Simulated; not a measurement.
**Geometry relaxation, with input and output: RuAs2 (part 1 of 2)**

- system: RuAs2 (Pnnm, 6 atoms in the cell)
- method: DFT PBE, scalar-relativistic, plane waves, PAW, no spin polarisation

The structure derives from an entry of the Crystallography Open Database. Figures and captions count atoms from 1; the log counts them from 0 in places.

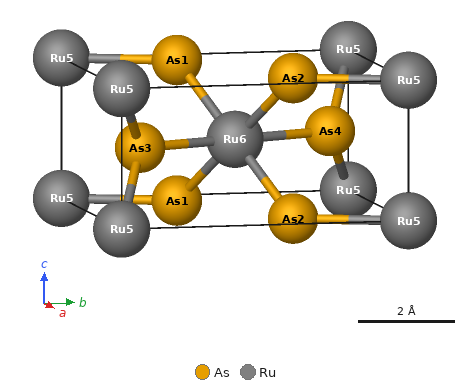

The input geometry (ball-and-stick view of the cell of the calculation, seen slightly off an axis; atoms are numbered from 1 in the order of the input). An atom can appear more than once, as a periodic image.

Key numbers:

- outcome: converged
- space group (tolerance 0.01 Å): Pnnm (58)
- electrons treated: 92
- free energy: −31184.1668 eV
- Fermi energy: 15.470 eV
- gap on the k-point mesh: 0.50 eV
- pressure: 5.27 GPa
- final volume: 99.63 Å³
- largest force (length of the vector) at the end: 0.001 eV/Å
- final cell: a = 5.437 Å, b = 6.180 Å, c = 2.965 Å, α = 90.00°, β = 90.00°, γ = 90.00°
- hardware: 4 threads of Arm Neoverse V1, 24 GiB of memory available, shared host
- wall time: 20 s (CPU time 76 s)
- peak memory: 0.57 GiB

Notes:

The cell is under a pressure of 5.3 GPa at this level, so it is not at its equilibrium volume.

Input file:
```yaml
crystal:
  lattice:
    - [5.4279000007, 0.0, 0.0]
    - [0.0, 6.1834000009, 0.0]
    - [0.0, 0.0, 2.9685000004]
  atoms:
    - { symbol: As, position: [0.17, 0.3666, 0.0] }
    - { symbol: As, position: [0.83, 0.6334, 0.0] }
    - { symbol: As, position: [0.67, 0.1334, 0.5] }
    - { symbol: As, position: [0.33, 0.8666, 0.5] }
    - { symbol: Ru, position: [0.0, 0.0, 0.0] }
    - { symbol: Ru, position: [0.5, 0.5, 0.5] }
basis:
  ecutwfc: 420
  ecutrho_ratio: 4
kpoints:
  mp_grid: { grid: [4, 4, 8] }
hamiltonian:
  xc: pbe
scf:
  occupations: { method: gaussian, width: 0.05 }
output:
  forces: true
  stress: true
  eigenvalues: true
relax:
  f_tol: 0.015
  max_steps: 40
  cell: { stress_tol: 0.15, fix: [volume] }
```

Launched with:
```bash
dft run input.yaml --threads 4 --pin off --max-ram 8192MiB --backend cpu --events-out ev --progress --plain --runs-dir out
```

What the program printed:
```
Engine: dft, aarch64-unknown-linux-gnu
Pseudopotentials: kind: paw
Pseudopotential: As, paw, valence charge 15, recommended cutoff 420 eV (normal), As.paw
Pseudopotential: Ru, paw, valence charge 16, recommended cutoff 420 eV (normal), Ru.paw
Functional definition: PBE
  parameter kappa = 0.804
  parameter beta = 0.06672455060314922
  exchange = pbe_x(kappa = kappa, mu = beta*pi^2/3)
  correlation = pbe_c(beta = beta)
Crystal: 6 atoms, lattice volume = 99.631 Å³
Basis set: ecut = 420 eV, 1963 PW (Γ), exchange–correlation on 80×90×40 points (8 copies of the dense FFT grid, shifted against one another)
Bands: 56, of which v1, the nominal top of the filled ones, is band 46 counted from 1 (45 counted from 0)
Symmetry: 8 space group operations
Space group: Pnnm (ITA 58), of the structure as read, at distance tolerance 4.6e-5 Å
k-points: 45 of 128
Non-local potential: As, projectors of the file, l = 0: 2, l = 1: 2, l = 2: 3, l = 3: 1
Non-local potential: Ru, projectors of the file, l = 0: 3, l = 1: 2, l = 2: 2, l = 3: 1
PAW form: soft (Blöchl's): semilocal exchange-correlation on the pseudo side does not see the compensation charge
PAW one-centre angular grid: As, 590 points (default); XC on 64 Gauss nodes
PAW one-centre angular grid: Ru, 590 points (default); XC on 64 Gauss nodes
Initial density: superposition of atomic densities (neutral atoms: chi_scale 0, normalization atom), corrected by the library's trained network
Initial wavefunctions: pseudopotential atomic-orbital guess
Functional: x = pbe(κ = 0.804, μ = 0.2195149727645171), c = pbe(β = 0.06672455060314922)
SCF iter   1: F=—  HF=-31184.161633 eV  |F-HF|=—  |Δ(HF+E_count)|=         —  Δρ=3.20e-3  dr2=9.15e-3  ethr=1.77e-3  ⟨swp⟩=6.0  Hψ=8573  notcnv=0
preconditioner: auto → Resta (q_TF=auto, 2.692 Å⁻¹)  ε∞=7.5  [insulator: Δε(μ)=0.482 eV  Ē_g=8.777 eV  σ=0.050 eV  W_gap=1.00  n_scr=38 (ndim 8)  ℏωp=22.3 eV  f_vac=0.000  D(μ)=0.00/eV (n_scr^D=0)  ε∞_Penn≈7.5]
SCF iter   2: F=—  HF=-31184.163509 eV  |F-HF|=—  |Δ(HF+E_count)|=   1.88e-3  Δρ=1.58e-3  dr2=2.41e-3  ethr=9.95e-6  ⟨swp⟩=2.0  Hψ=4252  notcnv=0  defer=40
SCF iter   3: F=—  HF=-31184.163545 eV  |F-HF|=—  |Δ(HF+E_count)|=   3.59e-5  Δρ=2.51e-4  dr2=7.16e-5  ethr=2.62e-6  ⟨swp⟩=2.2  Hψ=3500  notcnv=0  defer=40
SCF iter   4: F=—  HF=-31184.163564 eV  |F-HF|=—  |Δ(HF+E_count)|=   1.89e-5  Δρ=6.76e-5  dr2=5.24e-6  ethr=7.78e-8  ⟨swp⟩=2.5  Hψ=4393  notcnv=0  defer=40
SCF iter   5: F=—  HF=-31184.163564 eV  |F-HF|=—  |Δ(HF+E_count)|=   5.52e-7  Δρ=2.81e-5  dr2=7.61e-7  ethr=5.70e-9  ⟨swp⟩=2.0  Hψ=4099  notcnv=0  defer=40
SCF iter   6: F=—  HF=-31184.163564 eV  |F-HF|=—  |Δ(HF+E_count)|=   2.59e-7  Δρ=1.09e-5  dr2=1.03e-7  ethr=8.27e-10  ⟨swp⟩=2.0  Hψ=4084  notcnv=0  defer=40
SCF iter   7: F=-31184.163564 eV  HF=-31184.163564 eV  |F-HF|=1.47e-9  |Δ(HF+E_count)|=   5.47e-8  Δρ=2.31e-6  dr2=4.06e-9  ethr=1.09e-10  ⟨swp⟩=7.9  Hψ=8528  notcnv=0
SCF 1 converged in 7 iterations: F = -31184.163564 eV  dr2 = 4.06e-9
  greatest PAW one-centre occupation: 0.999 electrons in one spin orbital (limit 2), on the As atom at site 3 (counted from 0), in its partial waves of l = 2
relax step   1: F+E_penalty+E_count = -31184.16356426 eV  Δ(F+E_penalty+E_count) = +0.000e0 eV  max|allowed force component| = 1.593e-1 eV/Å  Δτ_max = 0.0000 Å  P = +5.373 GPa  Ω = 99.631 Å³  fix = [volume]  reactions: volume +5.373 GPa  (7 SCF iters, dr2 threshold 1.00e-7 eV, accepted)
Basis set: ecut = 420 eV, 1955 PW (Γ), exchange–correlation on 80×90×40 points (8 copies of the dense FFT grid, shifted against one another)
Initial density: handed on by an earlier stage of this run
Initial wavefunctions: those handed on with the density
iter 1 solved again at ethr=4.13e-7 eV; its pass at ethr=3.10e-3 eV (dr2=3.80e-4 eV) is discarded
SCF iter   1: F=—  HF=-31184.166329 eV  |F-HF|=—  |Δ(HF+E_count)|=         —  Δρ=9.50e-4  dr2=4.30e-4  ethr=4.13e-7  ⟨swp⟩=2.1  Hψ=10520  notcnv=0
preconditioner: auto → Resta (q_TF=auto, 2.692 Å⁻¹)  ε∞=7.5  [insulator: Δε(μ)=0.493 eV  Ē_g=8.764 eV  σ=0.050 eV  W_gap=1.00  n_scr=38 (ndim 8)  ℏωp=22.3 eV  f_vac=0.000  D(μ)=0.00/eV (n_scr^D=0)  ε∞_Penn≈7.5]
SCF iter   2: F=—  HF=-31184.166310 eV  |F-HF|=—  |Δ(HF+E_count)|=   1.90e-5  Δρ=5.08e-4  dr2=1.26e-4  ethr=4.13e-7  ⟨swp⟩=1.0  Hψ=2520  notcnv=0
SCF iter   3: F=—  HF=-31184.166302 eV  |F-HF|=—  |Δ(HF+E_count)|=   8.11e-6  Δρ=5.82e-5  dr2=2.80e-6  ethr=1.37e-7  ⟨swp⟩=2.5  Hψ=4398  notcnv=0
iter 4 did not close the SCF: its close was put off for the readings that it lacked (scf_convergence_deferred on its scf_iter line)
SCF iter   4: F=-31184.166301 eV  HF=-31184.166301 eV  |F-HF|=1.52e-7  |Δ(HF+E_count)|=   5.74e-7  Δρ=2.00e-5  dr2=2.60e-7  ethr=3.04e-9  ⟨swp⟩=2.0  Hψ=4176  notcnv=0
iter 5 did not close the SCF: its close was put off for the readings that it lacked (scf_convergence_deferred on its scf_iter line)
SCF iter   5: F=-31184.166301 eV  HF=-31184.166301 eV  |F-HF|=1.09e-8  |Δ(HF+E_count)|=   4.64e-8  Δρ=6.65e-6  dr2=2.88e-8  ethr=2.83e-10  ⟨swp⟩=2.0  Hψ=3816  notcnv=0
SCF iter   6: F=-31184.166301 eV  HF=-31184.166301 eV  |F-HF|=4.58e-10  |Δ(HF+E_count)|=   1.34e-8  Δρ=1.31e-6  dr2=1.61e-9  ethr=3.14e-11  ⟨swp⟩=2.0  Hψ=7558  notcnv=0
SCF 2 converged in 6 iterations: F = -31184.166301 eV  dr2 = 1.61e-9
  greatest PAW one-centre occupation: 0.999 electrons in one spin orbital (limit 2), on the As atom at site 1 (counted from 0), in its partial waves of l = 2
relax step   2: F+E_penalty+E_count = -31184.16630102 eV  Δ(F+E_penalty+E_count) = -2.737e-3 eV  max|allowed force component| = 2.102e-2 eV/Å  Δτ_max = 0.0112 Å  P = +5.206 GPa  Ω = 99.631 Å³  energy of the carried Pulay correction = -1.348e-17 eV  fix = [volume]  reactions: volume +5.206 GPa  (6 SCF iters, dr2 threshold 6.00e-7 eV, accepted)
iter 1 solved again at ethr=1.24e-7 eV; its pass at ethr=3.10e-3 eV (dr2=1.14e-4 eV) is discarded
SCF iter   1: F=—  HF=-31184.166729 eV  |F-HF|=—  |Δ(HF+E_count)|=         —  Δρ=4.65e-4  dr2=1.61e-4  ethr=1.24e-7  ⟨swp⟩=2.9  Hψ=10699  notcnv=0
preconditioner: auto → Resta (q_TF=auto, 2.692 Å⁻¹)  ε∞=7.5  [insulator: Δε(μ)=0.497 eV  Ē_g=8.766 eV  σ=0.050 eV  W_gap=1.00  n_scr=38 (ndim 8)  ℏωp=22.3 eV  f_vac=0.000  D(μ)=0.00/eV (n_scr^D=0)  ε∞_Penn≈7.5]
SCF iter   2: F=—  HF=-31184.166711 eV  |F-HF|=—  |Δ(HF+E_count)|=   1.82e-5  Δρ=2.39e-4  dr2=4.71e-5  ethr=1.24e-7  ⟨swp⟩=1.2  Hψ=2533  notcnv=0
SCF iter   3: F=—  HF=-31184.166697 eV  |F-HF|=—  |Δ(HF+E_count)|=   1.35e-5  Δρ=3.07e-5  dr2=8.98e-7  ethr=5.11e-8  ⟨swp⟩=2.0  Hψ=3264  notcnv=0
iter 4 did not close the SCF: its close was put off for the readings that it lacked (scf_convergence_deferred on its scf_iter line)
SCF iter   4: F=-31184.166697 eV  HF=-31184.166697 eV  |F-HF|=1.33e-7  |Δ(HF+E_count)|=   7.73e-8  Δρ=7.50e-6  dr2=4.89e-8  ethr=9.76e-10  ⟨swp⟩=2.0  Hψ=4216  notcnv=0
iter 5 did not close the SCF: its close was put off for the readings that it lacked (scf_convergence_deferred on its scf_iter line)
SCF iter   5: F=-31184.166697 eV  HF=-31184.166697 eV  |F-HF|=9.46e-11  |Δ(HF+E_count)|=   5.89e-8  Δρ=3.74e-6  dr2=9.31e-9  ethr=5.32e-11  ⟨swp⟩=2.0  Hψ=4216  notcnv=0
SCF iter   6: F=-31184.166697 eV  HF=-31184.166697 eV  |F-HF|=3.60e-10  |Δ(HF+E_count)|=   1.64e-9  Δρ=1.00e-6  dr2=9.11e-10  ethr=1.01e-11  ⟨swp⟩=1.9  Hψ=7062  notcnv=0
SCF 3 converged in 6 iterations: F = -31184.166697 eV  dr2 = 9.11e-10
relax step   3: F+E_penalty+E_count = -31184.16669699 eV  Δ(F+E_penalty+E_count) = -3.960e-4 eV  max|allowed force component| = 5.543e-3 eV/Å  Δτ_max = 0.0031 Å  P = +5.283 GPa  Ω = 99.631 Å³  energy of the carried Pulay correction = -4.492e-18 eV  fix = [volume]  reactions: volume +5.283 GPa  (6 SCF iters, dr2 threshold 4.34e-7 eV, accepted)
iter 1 solved again at ethr=8.28e-9 eV; its pass at ethr=3.10e-3 eV (dr2=7.62e-6 eV) is discarded
SCF iter   1: F=—  HF=-31184.166773 eV  |F-HF|=—  |Δ(HF+E_count)|=         —  Δρ=1.29e-4  dr2=1.26e-5  ethr=8.28e-9  ⟨swp⟩=3.0  Hψ=10489  notcnv=0
preconditioner: auto → Resta (q_TF=auto, 2.692 Å⁻¹)  ε∞=7.5  [insulator: Δε(μ)=0.498 eV  Ē_g=8.766 eV  σ=0.050 eV  W_gap=1.00  n_scr=38 (ndim 8)  ℏωp=22.3 eV  f_vac=0.000  D(μ)=0.00/eV (n_scr^D=0)  ε∞_Penn≈7.5]
SCF iter   2: F=—  HF=-31184.166784 eV  |F-HF|=—  |Δ(HF+E_count)|=   1.07e-5  Δρ=6.80e-5  dr2=3.90e-6  ethr=8.28e-9  ⟨swp⟩=1.6  Hψ=2943  notcnv=0
iter 3 did not close the SCF: its close was put off for the readings that it lacked (scf_convergence_deferred on its scf_iter line)
SCF iter   3: F=-31184.166783 eV  HF=-31184.166783 eV  |F-HF|=1.75e-8  |Δ(HF+E_count)|=   1.18e-6  Δρ=8.29e-6  dr2=6.08e-8  ethr=4.24e-9  ⟨swp⟩=2.0  Hψ=3280  notcnv=0
iter 4 did not close the SCF: its close was put off for the readings that it lacked (scf_convergence_deferred on its scf_iter line)
SCF iter   4: F=-31184.166783 eV  HF=-31184.166783 eV  |F-HF|=1.59e-9  |Δ(HF+E_count)|=   6.21e-9  Δρ=1.75e-6  dr2=2.30e-9  ethr=6.61e-11  ⟨swp⟩=2.8  Hψ=4645  notcnv=0
iter 5 did not close the SCF: its close was put off for the readings that it lacked (scf_convergence_deferred on its scf_iter line)
SCF iter   5: F=-31184.166783 eV  HF=-31184.166783 eV  |F-HF|=6.88e-10  |Δ(HF+E_count)|=  1.67e-10  Δρ=5.98e-7  dr2=3.01e-10  ethr=2.50e-12  ⟨swp⟩=2.0  Hψ=4225  notcnv=0
SCF iter   6: F=-31184.166783 eV  HF=-31184.166783 eV  |F-HF|=2.18e-11  |Δ(HF+E_count)|=  2.95e-10  Δρ=2.31e-7  dr2=4.99e-11  ethr=1.00e-12  ⟨swp⟩=1.1  Hψ=6317  notcnv=0
SCF 4 converged in 6 iterations: F = -31184.166783 eV  dr2 = 4.99e-11
relax step   4: F+E_penalty+E_count = -31184.16678262 eV  Δ(F+E_penalty+E_count) = -8.563e-5 eV  max|allowed force component| = 8.252e-4 eV/Å  Δτ_max = 0.0004 Å  P = +5.269 GPa  Ω = 99.631 Å³  energy of the carried Pulay correction = -1.797e-17 eV  fix = [volume]  reactions: volume +5.269 GPa  (6 SCF iters, dr2 threshold 1.49e-7 eV, accepted)
Initial wavefunctions: pseudopotential atomic-orbital guess (no wavefunctions were taken with the density)
iter 1 solved again at ethr=6.50e-8 eV; its pass at ethr=3.10e-3 eV (dr2=5.98e-5 eV) is discarded
SCF iter   1: F=—  HF=-31184.166762 eV  |F-HF|=—  |Δ(HF+E_count)|=         —  Δρ=5.72e-6  dr2=3.11e-9  ethr=6.50e-8  ⟨swp⟩=3.0  Hψ=15623  notcnv=0
eigensolver tolerance schedule: the retry pair's looser diagonalisation over-reported the residual by 19247.67 of it (diagonalisation noise at 0.68 of the residual, at the tolerance the schedule requests for it); recorded, not acted on — ethr = c·dr2/N_el stays at c = 1.0e-1
preconditioner: auto → Resta (q_TF=auto, 2.692 Å⁻¹)  ε∞=7.5  [insulator: Δε(μ)=0.499 eV  Ē_g=8.766 eV  σ=0.050 eV  W_gap=1.00  n_scr=38 (ndim 8)  ℏωp=22.3 eV  f_vac=0.000  D(μ)=0.00/eV (n_scr^D=0)  ε∞_Penn≈7.5]
SCF iter   2: F=—  HF=-31184.166776 eV  |F-HF|=—  |Δ(HF+E_count)|=   1.42e-5  Δρ=2.72e-6  dr2=5.70e-10  ethr=3.38e-12  ⟨swp⟩=3.0  Hψ=6197  notcnv=0
iter 3 did not close the SCF: its close was put off for the readings that it lacked (scf_convergence_deferred on its scf_iter line)
SCF iter   3: F=-31184.166776 eV  HF=-31184.166776 eV  |F-HF|=4.73e-9  |Δ(HF+E_count)|=   2.29e-8  Δρ=1.12e-6  dr2=9.68e-11  ethr=1.00e-12  ⟨swp⟩=1.9  Hψ=4260  notcnv=0
iter 4 did not close the SCF: its close was put off for the readings that it lacked (scf_convergence_deferred on its scf_iter line)
SCF iter   4: F=-31184.166776 eV  HF=-31184.166776 eV  |F-HF|=3.27e-11  |Δ(HF+E_count)|=   4.70e-9  Δρ=1.39e-7  dr2=6.19e-12  ethr=1.00e-12  ⟨swp⟩=1.0  Hψ=2520  notcnv=0
iter 5 did not close the SCF: its close was put off for the readings that it lacked (scf_convergence_deferred on its scf_iter line)
SCF iter   5: F=-31184.166776 eV  HF=-31184.166776 eV  |F-HF|=3.64e-12  |Δ(HF+E_count)|=  4.73e-11  Δρ=4.50e-8  dr2=1.52e-12  ethr=1.00e-12  ⟨swp⟩=1.0  Hψ=2520  notcnv=0
iter 6 did not close the SCF: its close was put off for the readings that it lacked (scf_convergence_deferred on its scf_iter line)
SCF iter   6: F=-31184.166776 eV  HF=-31184.166776 eV  |F-HF|=0.00e0  |Δ(HF+E_count)|=  7.28e-12  Δρ=1.57e-8  dr2=1.74e-13  ethr=1.00e-12  ⟨swp⟩=1.0  Hψ=2520  notcnv=0
SCF iter   7: F=-31184.166776 eV  HF=-31184.166776 eV  |F-HF|=7.28e-12  |Δ(HF+E_count)|=  7.28e-12  Δρ=2.16e-9  dr2=3.66e-15  ethr=1.00e-12  ⟨swp⟩=1.4  Hψ=5400  notcnv=0
SCF 5 converged in 7 iterations: F = -31184.166776 eV  dr2 = 3.66e-15
relax step   5: F+E_penalty+E_count = -31184.16677595 eV  Δ(F+E_penalty+E_count) = +6.667e-6 eV  max|allowed force component| = 8.237e-4 eV/Å  Δτ_max = 0.0000 Å  P = +5.269 GPa  Ω = 99.631 Å³  fix = [volume]  reactions: volume +5.269 GPa  stress off target by 6.51e-3 GPa on what of the cell is left free  SCF on the basis re-selected at this cell (its energy is not comparable with the rows above)  (7 SCF iters)
```
